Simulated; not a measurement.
## Run report: AlSiH$_{3}$Se, single-point calculation

- system: AlSiH$_{3}$Se
- method: RKS r2SCAN-D4/def2-TZVPP

The geometry is a minimum found at another level. The geometry comes from this level: PBE0-D4/def2-TZVP.

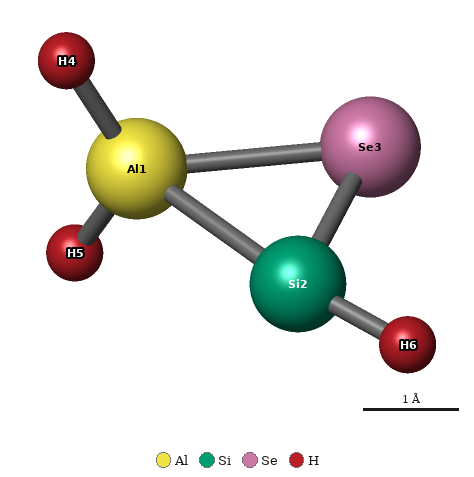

The input geometry (ball-and-stick view, seen at a tilt; atoms are numbered from 1 in the order of the input). Sticks mark near contacts. Bond lengths as drawn: Al–H 1.58 Å, Al–Se 2.47 Å, Al–Si 2.48 Å, H–Si 1.50 Å and Se–Si 2.19 Å.

Key numbers

```json
{"quantity": "outcome", "value": "converged"}
{"quantity": "total energy", "value": "−79871.9229 eV"}
{"quantity": "mean-field energy", "value": "−79871.8880 eV"}
{"quantity": "dispersion energy", "value": "−0.0349 eV"}
{"quantity": "SCF solution under orbital rotations", "value": "stable"}
{"quantity": "hardware", "value": "2 threads of Arm Neoverse V1, 95 GiB of memory available, shared host"}
{"quantity": "wall time", "value": "6 s (CPU time 11 s)"}
{"quantity": "peak memory", "value": "0.23 GiB"}
```

Input file
```yaml
crystal:
  periodic: [false, false, false]
  atoms:
    - {symbol: Al, position_ang: [-0.965602, 0.027898, -0.608338]}
    - {symbol: Si, position_ang: [1.238932, 0.400919, 0.461979]}
    - {symbol: Se, position_ang: [0.138833, -1.385174, 1.094007]}
    - {symbol: H, position_ang: [-0.857232, -0.499973, -2.094147]}
    - {symbol: H, position_ang: [-2.096286, 0.985333, -0.058004]}
    - {symbol: H, position_ang: [2.541355, 0.470987, 1.204513]}
basis:
  gaussian: {orbitals: def2-TZVPP}
hamiltonian: {xc: r2scan, dispersion: d4}
```

Launch command:
```bash
dft run in.yaml --threads 2 --pin off --events-out ev --progress --plain --max-ram 4352MiB
```

Output
```
Functional definition: r2SCAN
  name "r2SCAN"
  cite "Furness, Kaplan, Ning, Perdew & Sun, J. Phys. Chem. Lett. 11, 8208 (2020) doi:10.1021/acs.jpclett.0c02405"
  cite "Furness, Kaplan, Ning, Perdew & Sun, J. Phys. Chem. Lett. 11, 9248 (2020) doi:10.1021/acs.jpclett.0c03077"
  parent r2scan
  parameter k0 = 0.174
  parameter k1 = 0.065
  parameter a1 = 4.9479
  exchange = r2scan_x(k0 = k0, k1 = k1, a1 = a1)
  correlation = r2scan_c
1121 factors; their error is unknown
mean field evaluation 1: about -79870.7235 eV, gradient 1.9e1 eV
mean field evaluation 2: about -79871.0401 eV, gradient 1.6e1 eV
mean field evaluation 4: about -79871.8900 eV, gradient 3.7e0 eV
mean field evaluation 8: about -79871.9351 eV, gradient 6.2e-2 eV
mean field evaluation 16: about -79871.8879 eV, gradient 4.2e-5 eV
mean field -79871.88794829 eV, -2935.2377429896 hartree, gradient 4.2e-5 eV, S^2 0.000000; 0 other end points of the search recorded, 0 dependent functions left out
reference -79871.88796089 eV, -2935.2377434524 hartree; 32, 32 occupied and 142, 142 virtual orbitals, 1121 factors
Total energy: -79871.92285722 eV, -2935.2390258692 hartree
```
